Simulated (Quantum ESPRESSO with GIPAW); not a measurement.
# KOH: from the crystal structure to its NMR spectrum

Aim: the magnetic shielding of every site in KOH.

Method: DFT, PBEsol, plane-wave PAW (pslibrary 1.0.0 recipes), scalar-relativistic, GIPAW; a patched development version of the program, in Quantum ESPRESSO with GIPAW 8.0dev (patched build).

## Step 1: Starting point

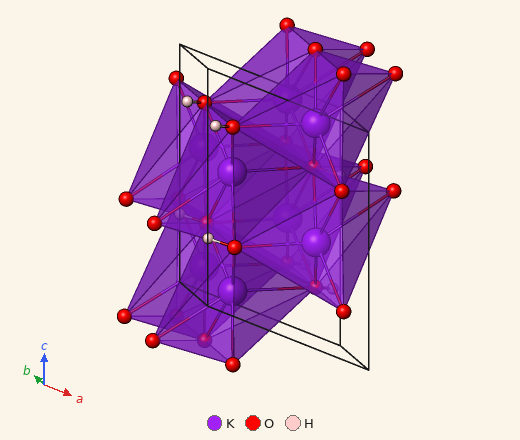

The cell as given, slightly off an axis (potassium purple, oxygen red, hydrogen pink). 1×2×1 cells are drawn. Some periodic images of atoms are drawn too.

Structure file:

```cif
data_structure
_symmetry_space_group_name_H-M 'P 1'
_symmetry_Int_Tables_number 1
_cell_length_a 5.9030
_cell_length_b 3.9420
_cell_length_c 7.9219
_cell_angle_alpha 90.000
_cell_angle_beta 113.955
_cell_angle_gamma 90.000
_cell_volume 168.46
loop_
_atom_site_label
_atom_site_type_symbol
_atom_site_fract_x
_atom_site_fract_y
_atom_site_fract_z
_atom_site_occupancy
K1 K 0.28386 0.75642 0.56397 1
K2 K 0.71614 0.25642 0.93603 1
K3 K 0.71614 0.24358 0.43603 1
K4 K 0.28386 0.74358 0.06397 1
O5 O 0.79494 0.78209 0.71979 1
O6 O 0.20506 0.28209 0.78021 1
O7 O 0.20506 0.21791 0.28021 1
O8 O 0.79494 0.71791 0.21979 1
H9 H 0.93090 0.62177 0.73457 1
H10 H 0.06910 0.12177 0.76543 1
H11 H 0.06910 0.37823 0.26543 1
H12 H 0.93090 0.87823 0.23457 1
```

The cell is an entry of the Crystallography Open Database; it need not be the form that is stable at ambient conditions.

This structure had its atoms relaxed beforehand (DFT, PBEsol, plane-wave PAW (pslibrary 1.0.0 recipes), Quantum ESPRESSO with GIPAW), starting from the database entry, since shieldings follow bond lengths closely.

## Step 2: Self-consistent run

First the ground state. The response equations take the occupied wavefunctions as exact, so conv_thr is set much tighter than for an energy. No empty states are asked for: the response is solved without them. The mesh has a spacing of 0.32 Å⁻¹ at most. The PAW files were made with ld1.x from the pslibrary 1.0.0 recipes, with GIPAW reconstruction switched on.

Contents of run_scf.py:

```python
from ase import Atoms
from ase.calculators.espresso import Espresso, EspressoProfile

atoms = Atoms(
    ['K', 'K', 'K', 'K', 'O', 'O', 'O', 'O', 'H', 'H', 'H', 'H'],
    cell=[
        [5.90300000, 0.00000000, 0.00000000],
        [0.00000000, 3.94200000, 0.00000000],
        [-3.21638017, 0.00000000, 7.23956890],
    ],
    scaled_positions=[
        [0.28385947, 0.75642466, 0.56397148],
        [0.71614053, 0.25642466, 0.93602852],
        [0.71614053, 0.24357534, 0.43602852],
        [0.28385947, 0.74357534, 0.06397148],
        [0.79493783, 0.78208864, 0.71979440],
        [0.20506217, 0.28208864, 0.78020560],
        [0.20506217, 0.21791136, 0.28020560],
        [0.79493783, 0.71791136, 0.21979440],
        [0.93090124, 0.62177195, 0.73456888],
        [0.06909876, 0.12177195, 0.76543112],
        [0.06909876, 0.37822805, 0.26543112],
        [0.93090124, 0.87822805, 0.23456888],
    ],
    pbc=True,
)
atoms.calc = Espresso(
    profile=EspressoProfile(command='mpirun -np 4 pw.x -nk 4', pseudo_dir='./'),
    pseudopotentials={
        'K': 'K.pbesol-spn-kjpaw_psl.1.0.0-gipaw.UPF',
        'O': 'O.pbesol-n-kjpaw_psl.1.0.0-gipaw.UPF',
        'H': 'H.pbesol-kjpaw_psl.1.0.0-gipaw.UPF',
    },
    input_data={
        'control': {'calculation': 'scf', 'prefix': 'x', 'outdir': './tmp/'},
        'system': {'ecutwfc': 55, 'ecutrho': 330, 'nbnd': 32},
        'electrons': {'conv_thr': 1.0e-10, 'mixing_beta': 0.7, 'electron_maxstep': 100},
    },
    kpts=(4, 5, 3),
    koffset=(1, 1, 1),
)
print('energy', atoms.get_potential_energy(), 'eV')
```

ASE writes espresso.pwi from it and starts pw.x, whose log goes to espresso.pwo.

Contents of espresso.pwi:

```
&CONTROL
   calculation      = 'scf'
   outdir           = './tmp/'
   prefix           = 'x'
   pseudo_dir       = './'
/
&SYSTEM
   nbnd             = 32
   ecutwfc          = 55
   ecutrho          = 330
   ntyp             = 3
   nat              = 12
   ibrav            = 0
/
&ELECTRONS
   electron_maxstep = 100
   conv_thr         = 1e-10
   mixing_beta      = 0.7
/
&IONS
/
&CELL
/
&FCP
/
&RISM
/
ATOMIC_SPECIES
K 39.0983 K.pbesol-spn-kjpaw_psl.1.0.0-gipaw.UPF
O 15.999 O.pbesol-n-kjpaw_psl.1.0.0-gipaw.UPF
H 1.008 H.pbesol-kjpaw_psl.1.0.0-gipaw.UPF

K_POINTS automatic
4 5 3  1 1 1

CELL_PARAMETERS angstrom
5.90300000000000 0.00000000000000 0.00000000000000
0.00000000000000 3.94200000000000 0.00000000000000
-3.21638017000000 0.00000000000000 7.23956890000000

ATOMIC_POSITIONS angstrom
K -0.1383242333 2.9818260097 4.0829103871  
K 1.2167539783 1.0108260097 6.7764429629  
K 2.8249440633 0.9601739903 3.1566585129  
K 1.4698658517 2.9311739903 0.4631259371  
O 2.3773855759 3.0829934189 5.2110011526  
O -1.2989558309 1.1119934189 5.6483521974  
O 0.3092342541 0.8590065811 2.0285677474  
O 3.9855756609 2.8300065811 1.5912167026  
H 3.1324572406 2.4510250269 5.3179620186  
H -2.0540274956 0.4800250269 5.5413913314  
H -0.4458374106 1.4909749731 1.9216068814  
H 4.7406473256 3.4619749731 1.6981775686
```

Started as:

```console
$ python run_scf.py
```

What it wrote:

```text
Warning: card &CELL ignored
Warning: card &FCP ignored
Warning: card &RISM ignored

     using ibrav=0 with symmetry is DISCOURAGED, use correct ibrav instead

     bravais-lattice index     =            0
     lattice parameter (alat)  =      11.1551  a.u.
     unit-cell volume          =    1136.8383 (a.u.)^3
     number of atoms/cell      =           12
     number of atomic types    =            3
     number of electrons       =        64.00
     number of Kohn-Sham states=           32
     kinetic-energy cutoff     =      55.0000  Ry
     charge density cutoff     =     330.0000  Ry
     scf convergence threshold =      1.0E-10
     mixing beta               =       0.7000
     number of iterations used =            8  plain     mixing
     Exchange-correlation= SLA-PW-PSX-PSC
                           (   1   4  10   8   0   0   0)
[...]
K                 9.00    39.09830     K ( 1.00)
     O                 6.00    15.99900     O ( 1.00)
     H                 1.00     1.00800     H ( 1.00)

      4 Sym. Ops., with inversion, found ( 2 have fractional translation)
[...]
number of k points=    18
[...]
Dense  grid:   115089 G-vectors     FFT dimensions: (  72,  48,  90)

     Smooth grid:    62667 G-vectors     FFT dimensions: (  54,  36,  72)

     Check: negative core charge=   -0.000003

     Initial potential from superposition of free atoms

     starting charge      63.9257, renormalised to      64.0000
     Starting wfcs are   52 randomized atomic wfcs

     Self-consistent Calculation

     iteration #  1     ecut=    55.00 Ry     beta= 0.70
     Davidson diagonalization with overlap
     ethr =  1.00E-02,  avg # of iterations =  2.0

     total energy              =    -613.87275759 Ry
     estimated scf accuracy    <       2.55354447 Ry

     iteration #  2     ecut=    55.00 Ry     beta= 0.70
     Davidson diagonalization with overlap
     ethr =  3.99E-03,  avg # of iterations =  5.0

     total energy              =    -614.66233953 Ry
     estimated scf accuracy    <       4.40218206 Ry

     iteration #  3     ecut=    55.00 Ry     beta= 0.70
     Davidson diagonalization with overlap
     ethr =  3.99E-03,  avg # of iterations =  5.6

     total energy              =    -615.03661778 Ry
     estimated scf accuracy    <       0.30518097 Ry

[...]
total energy              =    -615.36675175 Ry
[...]
iteration # 38     ecut=    55.00 Ry     beta= 0.70
     Davidson diagonalization with overlap
     ethr =  3.96E-12,  avg # of iterations =  2.0

     total energy              =    -615.36675175 Ry
     estimated scf accuracy    <          6.6E-10 Ry

     iteration # 39     ecut=    55.00 Ry     beta= 0.70
     Davidson diagonalization with overlap
     ethr =  1.03E-12,  avg # of iterations =  5.0

     End of self-consistent calculation
     [one-electron energies left out]

!    total energy              =    -615.36675175 Ry
     total all-electron energy =     -5415.917733 Ry
     estimated scf accuracy    <          6.3E-11 Ry

     The total energy is the sum of the following terms:
     one-electron contribution =    -121.36942219 Ry
     hartree contribution      =      89.83581330 Ry
     xc contribution           =     -77.11747792 Ry
     ewald contribution        =    -254.40983076 Ry
     one-center paw contrib.   =    -252.30583418 Ry

     convergence has been achieved in  39 iterations
[...]
JOB DONE.
```

Run time: 2.4 min. Hardware: 4 MPI ranks of Arm Neoverse V1, shared host; peak memory 1 GiB.

It converged in 39 cycles to an estimated accuracy of 6e-11 Ry, on 18 irreducible k-points.

(Continued in part 2 of 2.)

[Banner, clock, file and message-heading lines were taken out of the pw.x and gipaw.x logs.]

[Logs are printed without paths, hosts, clocks, repeated set-up lines and the standing remarks that a program may print on its own settings, such as how far it seeks lower states.]

[Hosts, paths, dates, database ids (printed as entryN), source tags and the programs' standing remarks are cut or masked in the printed files.]

[Where no reference line passes its bar on scatter, no shift is given, so a measured shift of this compound may stand uncompared.]
